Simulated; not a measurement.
# BeS+ (doublet): one geometry, many settings at distance S1–Be2 = 1.843 Å

What do other methods and options give for BeS+ (doublet) at this geometry, and how long do they take?

Program: an electronic-structure code, Gaussian basis. Level of theory: the settings change from run to run. These are calculated values, not measurements.

39 further runs of the same task are left out: 22 for a known fault of the program, 12 that didn't finish, 5 set aside as unsound or not needed.

## Step 1: What is computed

The geometry derives from a PBE0/def2-TZVP stationary point (not a proven minimum). One bond is set to the value named and the two fragments are kept rigid.

2 atoms, charge 1, spin multiplicity 2.

Atoms are counted from 1 here; the program's logs count them from 0.

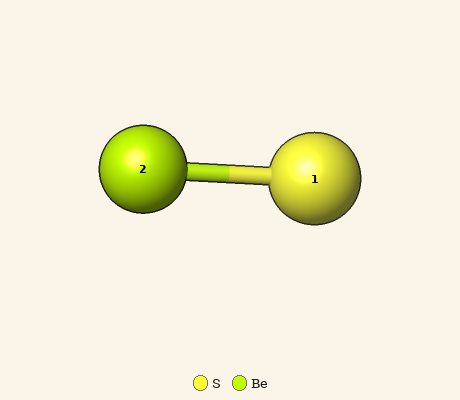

The structure; sulfur yellow, beryllium green; atoms are numbered from 1 in the order of the file.

## Step 2: MP2 on ROHF/cc-pVDZ

in.yaml

```yaml
crystal:
  periodic: [false, false, false]
  atoms:
    - {symbol: S, position_ang: [0.000000, 0.000000, 0.000000]}
    - {symbol: Be, position_ang: [0.000000, 0.000000, 1.842500]}
basis:
  gaussian: {orbitals: cc-pVDZ, point_charges: [{charge: 0.50, position_ang: [4.829, -0.510, -0.143]}]}
total_charge: 1
magnetization: {spin_polarized: false, initial_magnetization: 1}
correlation: {method: mp2, electrons: all}
scf: {lower_state_search: light}
output: {forces: true}
```

Launch:

```
$ dft run in.yaml --threads 1 --pin off --events-out ev --progress --plain --max-ram 2393MiB
```

The program printed:

```text
Functional definition: HF
  name "HF"
  cite "Fock, Z. Phys. 61, 126 (1930) doi:10.1007/BF01340294"
  parent pbe
  exchange = exact_x
  correlation = 0
322 factors; integrals over basis functions are off by at most 8.5e-4 eV
mean field evaluation 1: about -11203.8431 eV, gradient 1.9e1 eV
mean field evaluation 2: about -11203.8906 eV, gradient 1.9e1 eV
mean field evaluation 4: about -11205.4246 eV, gradient 1.5e0 eV
mean field evaluation 8: about -11205.4605 eV, gradient 1.4e-1 eV
mean field evaluation 16: about -11205.3025 eV, gradient 3.5e0 eV
mean field evaluation 32: about -11205.4603 eV, gradient 9.7e-2 eV
mean field -11205.46077931 eV, -411.7930883054 hartree, gradient 4.8e-6 eV, S^2 0.750000; 5 other end points of the search recorded, 0 dependent functions left out
mean field evaluation 64: about -11205.5611 eV, gradient 3.6e-2 eV
mean field evaluation 96: about -11205.4988 eV, gradient 5.8e-1 eV
mean field evaluation 128: about -11205.5474 eV, gradient 6.7e-1 eV
mean field evaluation 160: about -11205.5615 eV, gradient 4.7e-2 eV
reference -11205.46077931 eV, -411.7930883054 hartree; 10, 9 occupied and 22, 23 virtual orbitals, 322 factors
second order -3.56160940 eV of doubles, -0.06484275 eV of singles
the calculation of the forces begins
Total energy: -11209.08723145 eV, -411.9263579635 hartree
Atom 0 at     0.000000     0.000000     0.000000 Å, force     0.018880    -0.001994    -0.347047 eV/Å
Atom 1 at     0.000000     0.000000     1.842500 Å, force    -0.217873     0.023010     0.436069 eV/Å
Dipole moment:    -0.062543     0.006605     1.633655 e Å
```

It took 0.81 s on 1 thread of Arm Neoverse V2, shared host.

## Step 3: CISDT/STO-3G

in.yaml

```yaml
crystal:
  periodic: [false, false, false]
  atoms:
    - {symbol: S, position_ang: [0.000000, 0.000000, 0.000000]}
    - {symbol: Be, position_ang: [0.000000, 0.000000, 1.842500]}
basis:
  gaussian: {orbitals: STO-3G}
total_charge: 1
magnetization: {spin_polarized: false, initial_magnetization: 1}
correlation: {active_space: {ras: {orbitals: [9, 1, 4], electrons: 19, max_holes: 3, max_particles: 3}, fixed_orbitals: true}}
```

The command is unchanged.

The program printed:

```text
Functional definition: HF
  name "HF"
  cite "Fock, Z. Phys. 61, 126 (1930) doi:10.1007/BF01340294"
  parent pbe
  exchange = exact_x
  correlation = 0
151 factors; integrals over basis functions are off by at most 3.8e-4 eV
mean field evaluation 1: about -11082.8558 eV, gradient 1.5e1 eV
mean field evaluation 2: about -11082.9007 eV, gradient 1.6e1 eV
mean field evaluation 4: about -11084.5779 eV, gradient 2.1e0 eV
mean field evaluation 8: about -11084.6566 eV, gradient 3.4e-1 eV
mean field evaluation 16: about -11084.6593 eV, gradient 6.1e-1 eV
a density is far from that of the atoms, so the factors are made again for it
159 factors; integrals over basis functions are off by at most 2.6e-5 eV
mean field evaluation 32: about -11084.6583 eV, gradient 4.0e-7 eV
mean field -11084.65827325 eV, -407.3536780908 hartree, gradient 4.1e-6 eV, S^2 0.750000; 3 other end points of the search recorded, 0 dependent functions left out
reference -11084.65827325 eV, -407.3536780908 hartree; 10, 9 occupied and 4, 5 virtual orbitals, 159 factors
state -11086.26415638 eV, -407.4126932072 hartree
Total energy: -11086.26415638 eV, -407.4126932072 hartree
```

It took 0.75 s on 1 thread of Arm Neoverse V2, shared host.

From the report: 10,249 determinants.

## Step 4: NEVPT2(1,10)/cc-pVDZ

in.yaml

```yaml
crystal:
  periodic: [false, false, false]
  atoms:
    - {symbol: S, position_ang: [0.000000, 0.000000, 0.000000]}
    - {symbol: Be, position_ang: [0.000000, 0.000000, 1.842500]}
basis:
  gaussian: {orbitals: cc-pVDZ, fitting: {mean_field: def2-universal-jkfit}}
total_charge: 1
magnetization: {spin_polarized: false, initial_magnetization: 1}
correlation: {method: sc_nevpt2, electrons: outside_noble_gas, active_space: {window: {electrons: 1, orbitals: 10}, states: [{multiplicity: 2, weights: [1, 1, 1]}]}}
scf: {lower_state_search: off}
```

The command is unchanged.

The program printed, cut to the lines that bear on the results:

```text
Functional definition: HF
  name "HF"
  cite "Fock, Z. Phys. 61, 126 (1930) doi:10.1007/BF01340294"
  parent pbe
[...]
179 factors; integrals over basis functions are off by at most 3.1e-1 eV
[...]
mean field -11206.75061968 eV, -411.8404890647 hartree, gradient 1.8e-6 eV, S^2 0.750000; 0 other end points of the search recorded, 0 dependent functions left out
reference -11206.75061968 eV, -411.8404890647 hartree; 10, 9 occupied and 22, 23 virtual orbitals, 179 factors
state -11206.19369900 eV, -411.8200226074 hartree
state -11203.31372649 eV, -411.7141855696 hartree
state -11200.25135754 eV, -411.6016455866 hartree
state -11206.19369900 eV, -411.8200226074 hartree; corrected -11210.08254731 eV, -411.9629351469 hartree
state -11203.31372649 eV, -411.7141855696 hartree; corrected -11206.23423142 eV, -411.8215121462 hartree
state -11200.25135754 eV, -411.6016455866 hartree; corrected -11203.21122622 eV, -411.7104187543 hartree
WARN: 7 active orbitals are nearly empty or full. The corrections depend on them more than the energy does, and are more stable in an active space without them
Total energy: -11206.50933498 eV, -411.8316220158 hartree
Checks for a lower state left out: stability, starts, cluster_reference, orbital_swaps, neighbouring_geometries, increment
```

It took 0.39 s on 1 thread of Arm Neoverse V2, shared host.

From the report: 5 determinants; active occupations (of the averaged states) 0.33, 0.33, 0.33, 0.00, 0.00, 0.00, 0.00, 0.00, 0.00, 0.00. The report marks this result as in doubt.

## Step 5: CCSDT(Q) on UHF/def2-mTZVP

in.yaml

```yaml
crystal:
  periodic: [false, false, false]
  atoms:
    - {symbol: S, position_ang: [0.000000, 0.000000, 0.000000]}
    - {symbol: Be, position_ang: [0.000000, 0.000000, 1.842500]}
basis:
  gaussian: {orbitals: def2-mTZVP}
total_charge: 1
magnetization: {spin_polarized: true, initial_magnetization: 1}
correlation: {method: ccsdt_q, electrons: valence}
output: {forces: true}
```

Launched as before.

The program printed, cut to the lines that bear on the results:

```text
Functional definition: HF
  name "HF"
  cite "Fock, Z. Phys. 61, 126 (1930) doi:10.1007/BF01340294"
  parent pbe
[...]
535 factors; integrals over basis functions are off by at most 2.4e-7 eV
[...]
mean field -11206.66731122 eV, -411.8374275355 hartree, gradient 7.3e-6 eV, S^2 0.759682; 13 other end points of the search recorded, 0 dependent functions left out
determinant -11206.66731122 eV, -411.8374275355 hartree, with singles and doubles -11210.81076522 eV, -411.9896966612 hartree
determinant -11205.66438231 eV, -411.8005705777 hartree, with singles and doubles -11209.04372280 eV, -411.9247590503 hartree
determinant -11205.12103988 eV, -411.7806031116 hartree, with singles and doubles -11208.61472599 eV, -411.9089937082 hartree
determinant -11204.34929242 eV, -411.7522419158 hartree, with singles and doubles -11208.65032284 eV, -411.9103018682 hartree
determinant -11203.38138160 eV, -411.7166718491 hartree, with singles and doubles -11207.43146524 eV, -411.8655096775 hartree
determinant -11203.10859473 eV, -411.7066471166 hartree, with singles and doubles -11206.61651349 eV, -411.8355607531 hartree
5 core orbitals not correlated: weight in the atoms' cores, before any rotation towards them, 1.000 or more for the frozen orbitals, at most 0.000 for the correlated occupied ones
reference -11206.66731122 eV, -411.8374275355 hartree; 5, 4 occupied and 23, 24 virtual orbitals, 535 factors
second order -3.58091574 eV of doubles, -0.00000000 eV of singles
cycle   1  -3.97723476 eV  change   -4.0e-1 eV  update   6.9e-2
[...]
cycle  19  -4.30640245 eV  change    5.0e-8 eV  update   8.8e-7
perturbative correction -0.00903315 eV, -0.0003319620 hartree
[...]
Total energy: -11210.98274682 eV, -411.9960168685 hartree
Atom 0 at     0.000000     0.000000     0.000000 Å, force     0.000000     0.000000    -0.731379 eV/Å
Atom 1 at     0.000000     0.000000     1.842500 Å, force    -0.000000    -0.000000     0.731379 eV/Å
Dipole moment:    -0.000000     0.000000     1.543313 e Å
```

It took 39 s on 1 thread of Arm Neoverse V2, shared host; peak memory 0.57 GiB.

From the report: ⟨S²⟩ of the determinant 0.760 (pure doublet: 0.75); correlation -4.3154 eV; T1 0.022; largest double amplitude 0.07.

## Step 6: CCSDT(Q)/cc-pVDZ

in.yaml: that of step 5 with these lines changed.

```diff
@@ -6,6 +6,8 @@
 basis:
-  gaussian: {orbitals: def2-mTZVP}
+  gaussian: {orbitals: cc-pVDZ}
 total_charge: 1
 magnetization: {spin_polarized: true, initial_magnetization: 1}
+hamiltonian: {xc: {name: B3LYP}}
 correlation: {method: ccsdt_q, electrons: valence}
+accuracy: high
 output: {forces: true}
```

Launched as before.

The program printed, cut to the lines that bear on the results:

```text
Functional definition: B3LYP
  name "B3LYP"
  cite "Stephens, Devlin, Chabalowski & Frisch, J. Phys. Chem. 98, 11623 (1994) doi:10.1021/j100096a001"
  cite "Becke, Phys. Rev. A 38, 3098 (1988) doi:10.1103/PhysRevA.38.3098"
  cite "Lee, Yang & Parr, Phys. Rev. B 37, 785 (1988) doi:10.1103/PhysRevB.37.785"
  cite "Vosko, Wilk & Nusair, Can. J. Phys. 58, 1200 (1980) doi:10.1139/p80-159"
[...]
613 factors; integrals over basis functions are off by at most 3.2e-9 eV
[...]
mean field -11226.98536354 eV, -412.5841021861 hartree, gradient 5.3e-8 eV, S^2 0.753467; 2 other end points of the search recorded, 0 dependent functions left out
5 core orbitals not correlated: weight in the atoms' cores, before any rotation towards them, 1.000 or more for the frozen orbitals, at most 0.000 for the correlated occupied ones
reference -11206.62800433 eV, -411.8359830338 hartree; 5, 4 occupied and 22, 23 virtual orbitals, 613 factors
second order -3.53082310 eV of doubles, -0.13003674 eV of singles
cycle   1  -3.90105078 eV  change   -2.4e-1 eV  update   7.2e-2
[...]
cycle  33  -4.20066933 eV  change   1.9e-11 eV  update   1.0e-9
perturbative correction -0.01074128 eV, -0.0003947346 hartree
[...]
Total energy: -11210.83941493 eV, -411.9907495188 hartree
Atom 0 at     0.000000     0.000000     0.000000 Å, force     0.000000     0.000000    -0.519062 eV/Å
Atom 1 at     0.000000     0.000000     1.842500 Å, force     0.000000    -0.000000     0.519062 eV/Å
Dipole moment:     0.000000    -0.000000     1.551606 e Å
```

It took 67 s on 1 thread of Arm Neoverse V2, shared host; peak memory 0.76 GiB.

From the report: ⟨S²⟩ of the determinant 0.753 (pure doublet: 0.75); correlation -4.2114 eV; T1 0.009; largest double amplitude 0.06. The orbitals are Kohn-Sham ones, so correlation energy and T1 don't compare with those on Hartree-Fock orbitals.

## Step 7: All runs side by side

 † marks a result that the program doubts.

```tsv
level	correlated	functions	energy (eV)	time
MP2 on ROHF/cc-pVDZ (beside a point charge)	all	32	-11209.0872	0.81 s
CISDT/STO-3G	all	14	-11086.2642	0.75 s
NEVPT2(1,10)/cc-pVDZ (mean of several states) †	outside noble gas	32	-11206.5093	0.39 s
CCSDT(Q) on UHF/def2-mTZVP	valence	33	-11210.9827	39 s
CCSDT(Q)/cc-pVDZ (on B3LYP orbitals)	valence	32	-11210.8394	67 s
```

## Step 8: Outcome

| quantity | value |
| --- | --- |
| runs | 5 |
| quickest | NEVPT2(1,10)/cc-pVDZ (mean of several states) †, 0.39 s |
| slowest | CCSDT(Q)/cc-pVDZ (on B3LYP orbitals), 67 s |

In words: Total energies in different bases, with other cores or another treatment of relativity can't be set against each other. CCSDT(Q)/cc-pVDZ (on B3LYP orbitals) took 171 times as long as NEVPT2(1,10)/cc-pVDZ (mean of several states) †; the jobs differ in more than the method.
